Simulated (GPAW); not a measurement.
## GaSb: plasmons and their dispersion

What would EELS show for GaSb at finite q? The cell comes from an older database entry, whose edges can differ from later determinations, mostly by under a per cent.

Program: GPAW 26.7.0. Level of theory: DFT, PBE, plane-wave PAW (GPAW data sets), scalar-relativistic, RPA, finite momentum transfer. Results are calculated unless marked as measured.

The database entry behind the starting cell differs from later determinations by our own check (about 0.4 % long), so it need not match the best structure at ambient conditions.

### Step 1. The structure

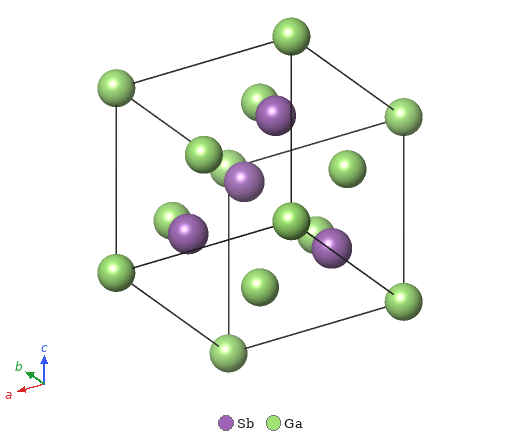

The starting structure, seen from a free direction (antimony purple, gallium green). This picture shows the conventional cell, with its axes. Some periodic images of atoms are drawn too.

Coordinates:

```cif
data_structure
_symmetry_space_group_name_H-M 'F-43m'
_symmetry_Int_Tables_number 216
_cell_length_a 6.1180
_cell_length_b 6.1180
_cell_length_c 6.1180
_cell_angle_alpha 90.000
_cell_angle_beta 90.000
_cell_angle_gamma 90.000
_cell_volume 229.00
loop_
_atom_site_label
_atom_site_type_symbol
_atom_site_symmetry_multiplicity
_atom_site_Wyckoff_symbol
_atom_site_fract_x
_atom_site_fract_y
_atom_site_fract_z
_atom_site_occupancy
Sb1 Sb 4 c 0.25000 0.25000 0.25000 1
Ga1 Ga 4 a 0.00000 0.00000 0.00000 1
```

### Step 2. Loss at finite momentum

At finite momentum transfer the loss function −Im 1/ε shows plasmons and single-particle transitions.

eels.py reads:

```python
import numpy as np
from gpaw.response.df import DielectricFunction

df = DielectricFunction('full.gpw', frequencies={'type': 'nonlinear', 'domega0': 0.03, 'omega2': 8},
                        ecut=50,
                        eta=0.15,
                        nbands=37,
                        txt='df.txt')
for i, q_c in enumerate([[0.1000000000, 0.0000000000, 0.0000000000], [0.2000000000, 0.0000000000, 0.0000000000], [0.3000000000, 0.0000000000, 0.0000000000], [0.4000000000, 0.0000000000, 0.0000000000]]):
    df.get_eels_spectrum(xc='RPA', q_c=np.array(q_c), filename=f'eels_{i}.csv')
```

Run with:

```sh
> OMP_NUM_THREADS=1 python eels.py
```

The program printed:

```text
Using integrator: PointIntegrator
NonLinearFrequencyDescriptor(from 0.000 to 59.487 eV, 487 points)
Nonperiodic BCs:  [False False False]
Using integrator: PointIntegrator
NonLinearFrequencyDescriptor(from 0.000 to 59.487 eV, 487 points)
Nonperiodic BCs:  [False False False]
Using integrator: PointIntegrator

Calculating chi0 body with:
    Ground state adapter containing:
    Number of spins: 1
    Number of kpoints: 1000
    Number of irreducible kpoints: 47
    Number of completely occupied states: 6
    Number of partially occupied states: 10

    Linear response parametrization:
    q_c: [0.1, 0.0, 0.0]
    Number of frequency points: 487
    Planewave cutoff: 50.0
    Number of bands: 37
    Number of planewaves: 58
    Broadening (eta): 0.15

Integrating chi0 body.

Symmetries of q_c:
    Direct symmetries (Uq -> q): 6
    Indirect symmetries (TUq -> q): 0
In total 6 allowed symmetries.

220 groups of equivalent kpoints. 78.0% reduction.

Integral kind: spectral function
```

Run time: 55 s. Hardware: 1 thread of Intel Xeon Platinum 8559C (Emerald Rapids), shared host; peak memory 0.31 GiB.

This step gave:

| Property | Result |
| --- | --- |
| centre of weight of the strongest loss peak in the window | 14.98 eV |

The loss function −Im 1/ε(q,E) has structure finer than the step of the table below, so its rows give means over 2.5 eV, whole bins alone (the curve runs from 0 to 27.5 eV). Peaks (eV: height): q = 0.18 Å⁻¹ 15.25: 3.33; q = 0.36 Å⁻¹ 15.44: 3.63; q = 0.53 Å⁻¹ 15.44: 3.30; q = 0.71 Å⁻¹ 17.61: 2.42.

The momentum lies along (-0.58, 0.58, 0.58); shown as far as the bands summed reach, 27 eV; sum at mesh points, not converged in k. Loss function −Im 1/ε(q,E) against energy loss; means over each step:

| energy loss (eV) | q = 0.18 Å⁻¹ | q = 0.36 Å⁻¹ | q = 0.53 Å⁻¹ | q = 0.71 Å⁻¹ |
| --- | --- | --- | --- | --- |
| 2.5 | 0.0366 | 0.0261 | 0.0197 | 0.0157 |
| 5.0 | 0.0910 | 0.0832 | 0.0831 | 0.0816 |
| 7.5 | 0.220 | 0.207 | 0.181 | 0.161 |
| 10.0 | 0.451 | 0.423 | 0.378 | 0.317 |
| 12.5 | 1.45 | 1.18 | 0.862 | 0.641 |
| 15.0 | 3.10 | 2.91 | 2.42 | 1.68 |
| 17.5 | 1.42 | 1.61 | 1.92 | 2.08 |
| 20.0 | 0.461 | 0.552 | 0.728 | 1.07 |
| 22.5 | 0.218 | 0.248 | 0.311 | 0.408 |
| 25.0 | 0.120 | 0.125 | 0.132 | 0.156 |

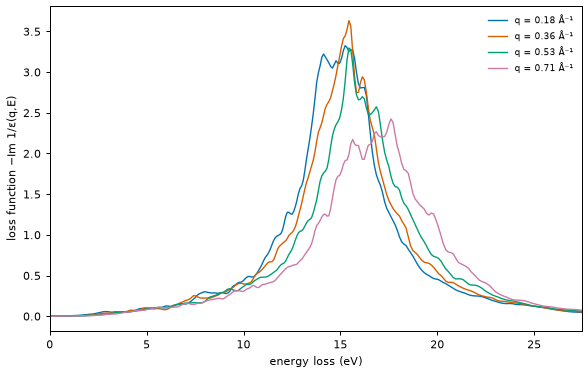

Loss function −Im 1/ε(q,E) against energy loss.

### Step 3. Summary of results

| Property | Result |
| --- | --- |
| centre of weight of the strongest loss peak in the window (loss at finite momentum, q = 0.18 per Å) | 15.0 eV |

In words: At q = 0.18 Å⁻¹ the loss function has distinct maxima near 14.1 eV and 15.3 eV. Loss at finite momentum: the centre of weight of the main loss peak, taken over the points above half height, moves from 15.0 eV at q = 0.18 Å⁻¹ to 16.8 eV at 0.71 Å⁻¹. Heights and fine structure depend on the k-mesh and the broadening typed. Spin-orbit coupling is left out although heavy atoms are present. The window ends at 27 eV, and stronger loss can lie above it. Besides steps told in other documents, this task had 5 steps that the program refused or didn't finish; those not told in a step above aren't shown.

[Machine, clock and banner lines and Python warnings are left out of the logs.]

[Logs are printed without paths, hosts, clocks, repeated set-up lines and the standing remarks that a program may print on its own settings, such as how far it seeks lower states.]

[Hosts, paths, dates, database ids (printed as entryN), source tags and the programs' standing remarks are cut or masked in the printed files.]
